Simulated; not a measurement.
Single-point calculation of HfW2

- system: HfW2 (P4/mmm, 6 atoms in the cell)
- method: DFT PBE, scalar-relativistic, plane waves, PAW, no spin polarisation

The structure was made by a generator, so it may or may not be a known phase. Figures and captions count atoms from 1; the log counts them from 0 in places.

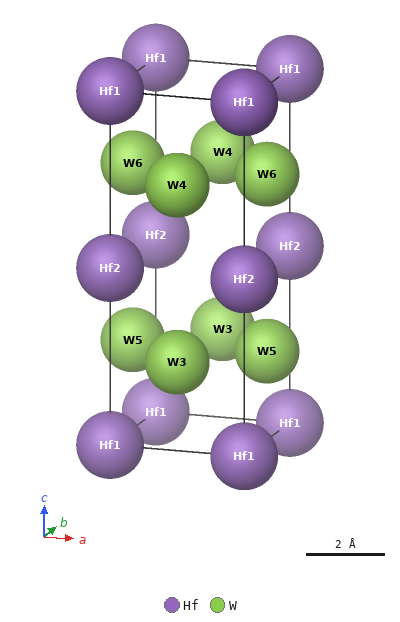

Fig. 1: The structure as given in the input (spheres-only view of the cell of the calculation, seen slightly off an axis; atoms are numbered from 1 in the order of the input).

Input:
```yaml
crystal:
  lattice:
    - [3.6573088669, 0.0, 0.0]
    - [0.0, 3.6573088669, 0.0]
    - [0.0, 0.0, 9.4342670774]
  atoms:
    - { symbol: Hf, position: [0.0, 0.0, 0.0] }
    - { symbol: Hf, position: [0.0, 0.0, 0.5] }
    - { symbol: W, position: [0.5, 0.0, 0.25] }
    - { symbol: W, position: [0.5, 0.0, 0.75] }
    - { symbol: W, position: [0.0, 0.5, 0.25] }
    - { symbol: W, position: [0.0, 0.5, 0.75] }
basis:
  ecutwfc: 420
kpoints:
  mp_grid: { grid: [6, 6, 4] }
hamiltonian:
  xc: pbe
scf:
  occupations: { method: gaussian, width: 0.2 }
  lower_state_search: "off"
output:
  forces: true
  stress: true
  eigenvalues: true
```

Command:
```bash
dft run input.yaml --threads 1 --pin off --max-ram 2048MiB --backend cpu --events-out ev --progress --plain --runs-dir out
```

Output:
```
Engine: dft, aarch64-unknown-linux-gnu
Pseudopotentials: kind: paw
Pseudopotential: Hf, paw, valence charge 26, recommended cutoff 420 eV (normal), Hf.paw
Pseudopotential: W, paw, valence charge 14, recommended cutoff 420 eV (normal), W.paw
Functional definition: PBE
  parameter kappa = 0.804
  parameter beta = 0.06672455060314922
  exchange = pbe_x(kappa = kappa, mu = beta*pi^2/3)
  correlation = pbe_c(beta = beta)
Crystal: 6 atoms, lattice volume = 126.192 Å³
Basis set: ecut = 420 eV, 2439 PW (Γ), exchange–correlation on 50×50×128 points (8 copies of the dense FFT grid, shifted against one another)
Bands: 65, of which v1, the nominal top of the filled ones, is band 54 counted from 1 (53 counted from 0)
Symmetry: 32 space group operations
Space group: P4/mmm (ITA 123), of the structure as read, at distance tolerance 5.0e-5 Å
k-points: 30 of 144
Non-local potential: Hf, projectors of the file, l = 0: 3, l = 1: 2, l = 2: 2, l = 3: 3
Non-local potential: W, projectors of the file, l = 0: 3, l = 1: 2, l = 2: 2, l = 3: 1
PAW form: soft (Blöchl's): semilocal exchange-correlation on the pseudo side does not see the compensation charge
PAW one-centre angular grid: Hf, 590 points (default); XC on 64 Gauss nodes
PAW one-centre angular grid: W, 590 points (default); XC on 64 Gauss nodes
Initial density: superposition of atomic densities (neutral atoms: chi_scale 0, normalization atom), corrected by the library's trained network
Initial wavefunctions: pseudopotential atomic-orbital guess
Functional: x = pbe(κ = 0.804, μ = 0.2195149727645171), c = pbe(β = 0.06672455060314922)
SCF iter   1: F=—  HF=-72977.350489 eV  |F-HF|=—  |Δ(HF+E_count)|=         —  Δρ=5.89e-3  dr2=1.17e-1  ethr=1.77e-3  ⟨swp⟩=4.2  Hψ=7130  notcnv=0
preconditioner: auto → Kerker (q_TF=auto, 2.658 Å⁻¹)  [metal: Δε(μ)=0.031 eV  Ē_g=8.819 eV  σ=0.200 eV  W_gap=0.09  n_scr=46 (ndim 8)  ℏωp=25.6 eV  f_vac=0.007  D(μ)=4.48/eV (n_scr^D=38)]
SCF iter   2: F=—  HF=-72977.339802 eV  |F-HF|=—  |Δ(HF+E_count)|=   1.07e-2  Δρ=3.41e-3  dr2=3.93e-2  ethr=1.09e-4  ⟨swp⟩=1.0  Hψ=2250  notcnv=0
SCF iter   3: F=—  HF=-72977.334717 eV  |F-HF|=—  |Δ(HF+E_count)|=   5.08e-3  Δρ=6.19e-4  dr2=8.12e-4  ethr=3.64e-5  ⟨swp⟩=2.0  Hψ=2180  notcnv=0
SCF iter   4: F=—  HF=-72977.334106 eV  |F-HF|=—  |Δ(HF+E_count)|=   6.12e-4  Δρ=4.44e-4  dr2=3.98e-4  ethr=7.52e-7  ⟨swp⟩=2.0  Hψ=3366  notcnv=0
SCF iter   5: F=—  HF=-72977.334020 eV  |F-HF|=—  |Δ(HF+E_count)|=   8.54e-5  Δρ=1.21e-4  dr2=4.43e-5  ethr=3.68e-7  ⟨swp⟩=2.0  Hψ=2759  notcnv=0
SCF iter   6: F=—  HF=-72977.334034 eV  |F-HF|=—  |Δ(HF+E_count)|=   1.44e-5  Δρ=4.52e-5  dr2=5.13e-6  ethr=4.10e-8  ⟨swp⟩=2.0  Hψ=2779  notcnv=0
SCF iter   7: F=—  HF=-72977.334034 eV  |F-HF|=—  |Δ(HF+E_count)|=   7.07e-7  Δρ=1.46e-5  dr2=4.05e-7  ethr=4.75e-9  ⟨swp⟩=2.0  Hψ=3368  notcnv=0
SCF iter   8: F=-72977.334034 eV  HF=-72977.334034 eV  |F-HF|=1.59e-9  |Δ(HF+E_count)|=   1.80e-7  Δρ=5.52e-6  dr2=4.48e-8  ethr=9.26e-11  ⟨swp⟩=9.2  Hψ=7408  notcnv=0
SCF 1 converged in 8 iterations: F = -72977.334034 eV  dr2 = 4.48e-8
  greatest PAW one-centre occupation: 1.000 electrons in one spin orbital (limit 2), on the W atom at site 5 (counted from 0), in its partial waves of l = 0
```

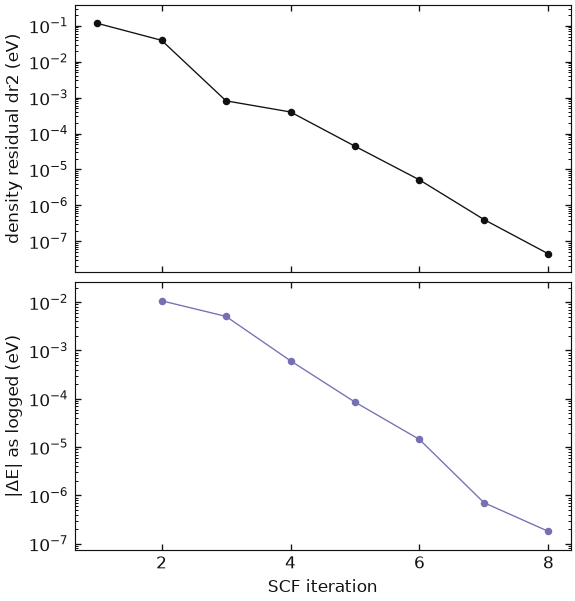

Fig. 2: Convergence of the self-consistent field: density residual dr2 and size of the energy change against the SCF iteration. The residual falls at every step.

```
SCF converged after 8 iterations
Free energy (F): -72977.334034 eV
Harris-Foulkes:  -72977.334034 eV  (|F-HF|=1.59e-9)
Internal energy: -72977.246555 eV  (E = F + TS)
E sigma→0 (E₀):  -72977.290294 eV
Entropy (-TS):   -0.087479 eV (-14.580 meV/atom)
Fermi energy:    17.574481 eV
--- Per-component energies (eV) ---
  E_band       = -619.813589
  E_kinetic    = 2639.006833
  E_local      = -14910.257747  (includes V_loc(G=0)·N_el)
  E_nonlocal   = -2476.615064
  E_hartree    = 6630.543014
  E_xc         = -1661.221091
  E_vxc        = -1478.951481  (∫ρ·V_xc dr)
  E_paw        = -48106.053836  (= ΣΔE_a)
  E_vpaw       = 2345.925613  (= ΣTr[D̂ρ^β])
  E_aug_tail   = -0.000254  (compensation charges beyond the density's cutoff)
  E_ewald      = -15092.648409
  E_smearing   = -0.087479  (= −TS)
  E_closure    = 0.000000  (closes the sum)
  Σ components = -72977.334034   (vs F -72977.334034, Δ=0.00e0)
--- Forces (eV/Å), atoms counted from 1 ---
  atom   1  Hf    -0.00000000     0.00000000     0.00000000
  atom   2  Hf    -0.00000000     0.00000000     0.00000000
  atom   3  W      0.00000000     0.00000000     0.00000000
  atom   4  W      0.00000000     0.00000000     0.00000000
  atom   5  W      0.00000000     0.00000000     0.00000000
  atom   6  W      0.00000000     0.00000000     0.00000000
  max |Σ_I F_I| component: 2.17e-30 eV/Å
--- Stress (GPa, compression-positive) ---
       -0.276651      -0.000000       0.000000
        0.000000      -0.276651       0.000000
        0.000000       0.000000       0.130933
  P = ⅓ Tr σ = -0.1408 GPa (-1.408 kbar)
--- Band table (eV; the first three rows and the last of 30) ---
  k-point 0: bands = ["-55.8677", "-55.8676", "-55.6282", "-55.6281", "-44.3784", "-44.3780", "-20.7329", "-20.7329", "-20.7313", "-20.7313", "-20.1631", "-20.1461", "-19.7997", "-19.7982", "-19.4475", "-19.4475", "-19.4469", "-19.4469", "-13.0178", "-13.0178", "-13.0098", "-13.0098", "-12.9748", "-12.9235", "5.6093", "5.6093", "5.6098", "5.6098", "5.6569", "5.6582", "5.6601", "5.6662", "5.6747", "5.6779", "5.6779", "5.6815", "5.6833", "5.6833", "9.7752", "10.9999", "12.3367", "12.7486", "13.5454", "13.6212", "13.7598", "13.8151", "14.9989", "14.9989", "15.7401", "16.0106", "16.0106", "16.2724", "17.4174", "18.5568", "19.0776", "19.2250", "19.2250", "19.2590", "20.0524", "20.3816", "20.3816", "20.8170", "20.8170", "21.0787", "21.3673"]
  k-point 1: bands = ["-55.8677", "-55.8677", "-55.6282", "-55.6281", "-44.3784", "-44.3781", "-20.7326", "-20.7326", "-20.7315", "-20.7315", "-20.1606", "-20.1487", "-19.7995", "-19.7985", "-19.4474", "-19.4474", "-19.4470", "-19.4470", "-13.0166", "-13.0166", "-13.0109", "-13.0109", "-12.9673", "-12.9310", "5.6094", "5.6094", "5.6097", "5.6097", "5.6571", "5.6580", "5.6610", "5.6653", "5.6756", "5.6787", "5.6787", "5.6805", "5.6825", "5.6825", "9.9148", "10.7614", "12.3937", "12.6851", "13.5882", "13.6245", "13.7677", "13.8069", "15.1111", "15.1111", "15.8076", "15.8076", "15.8897", "16.6145", "16.9659", "18.5228", "18.8151", "19.5167", "19.5167", "19.9270", "19.9410", "20.3000", "20.3000", "20.9559", "20.9559", "21.1197", "21.3237"]
  k-point 2: bands = ["-55.8677", "-55.8677", "-55.6282", "-55.6282", "-44.3782", "-44.3782", "-20.7321", "-20.7321", "-20.7321", "-20.7321", "-20.1546", "-20.1546", "-19.7990", "-19.7990", "-19.4472", "-19.4472", "-19.4472", "-19.4472", "-13.0138", "-13.0138", "-13.0138", "-13.0138", "-12.9492", "-12.9492", "5.6096", "5.6096", "5.6096", "5.6096", "5.6576", "5.6576", "5.6631", "5.6631", "5.6780", "5.6780", "5.6806", "5.6806", "5.6806", "5.6806", "10.2933", "10.2933", "12.5361", "12.5361", "13.6237", "13.6237", "13.7872", "13.7872", "15.4186", "15.4186", "15.4186", "15.4186", "16.3233", "16.3233", "17.4938", "17.4938", "19.4191", "19.4191", "20.0173", "20.0173", "20.0173", "20.0173", "21.1672", "21.1672", "21.2204", "21.2204", "21.4975"]
  k-point 29: bands = ["-55.7464", "-55.7464", "-55.7464", "-55.7464", "-44.3731", "-44.3731", "-20.9547", "-20.9547", "-20.9234", "-20.9234", "-19.9702", "-19.9702", "-19.9702", "-19.9702", "-19.3116", "-19.3116", "-19.3093", "-19.3093", "-13.0961", "-13.0961", "-13.0961", "-13.0961", "-12.9357", "-12.9357", "5.6084", "5.6084", "5.6084", "5.6084", "5.6521", "5.6521", "5.6748", "5.6748", "5.6756", "5.6756", "5.6756", "5.6756", "5.6873", "5.6873", "13.5298", "13.5298", "13.7725", "13.7725", "13.7725", "13.7725", "14.0927", "14.0927", "16.3105", "16.3105", "16.3105", "16.3105", "17.6049", "17.6049", "17.7046", "17.7046", "18.8512", "18.8512", "18.8512", "18.8512", "19.5312", "19.5312", "19.5312", "19.5312", "20.6450", "20.6451", "21.2174"]
```

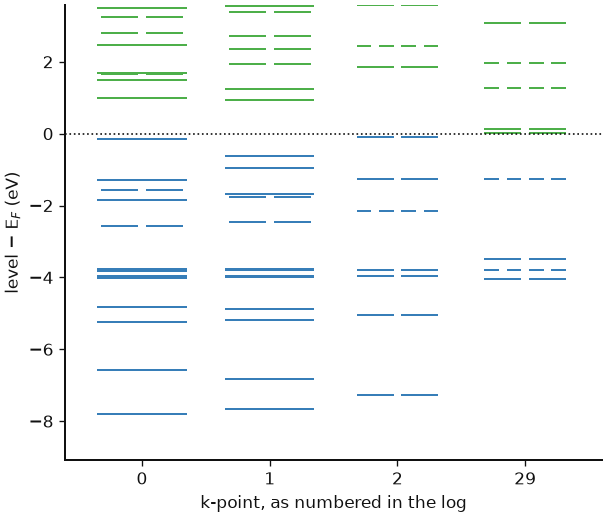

Fig. 3: Kohn–Sham levels near the Fermi level (dotted) at the few k-points that the log prints; levels within 0.02 eV of each other stand side by side. The system is metallic on the full mesh.

Key numbers:

| quantity | value |
| --- | --- |
| outcome | converged |
| space group (tolerance 0.01 Å) | P4/mmm (123) |
| electrons treated | 108 |
| free energy | −72977.3340 eV |
| Fermi energy | 17.574 eV |
| gap on the k-point mesh | none (metallic) |
| pressure | −0.14 GPa |
| largest force (length of the vector) | under 0.001 eV/Å |
| hardware | 1 thread of Arm Neoverse V1, 24 GiB of memory available, shared host |
| wall time | 14 s |
| peak memory | 0.48 GiB |

Remarks:

Spin–orbit coupling is left out, which matters for Hf and W.
